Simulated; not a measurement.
# Which axis? Three views of Ba₂YCu₃O₆

Ba₂YCu₃O₆ in the tetragonal space group P4/mmm; a = 3.780 Å and c = 11.624 Å. This is the relaxed structure, by LDA.

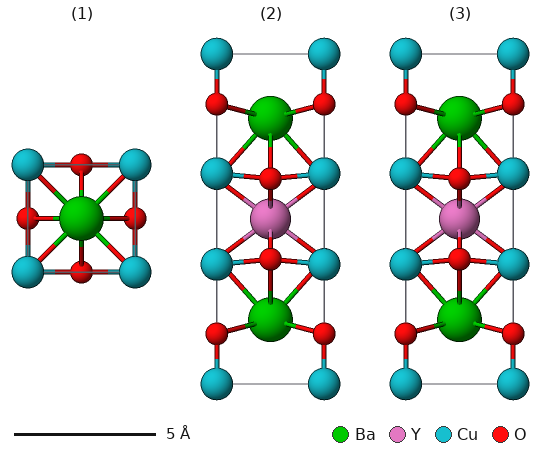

**Which panel looks down c?** Panel (1). Down c the outline of a tetragonal cell is a square, 3.78 Å on a side. The other two show rectangles of 3.78 by 11.62 Å.

Atoms that lie behind one another merge in such a view: the 35 balls drawn show at 21 places down a, 21 places down b and 9 places down c.

Run time: 12 min on 4 threads of AMD EPYC (Zen 3), shared host (cell relaxation, LDA, Ba2YCu3O6, 12 atoms, k-mesh 12×12×4, cutoff 420 eV).
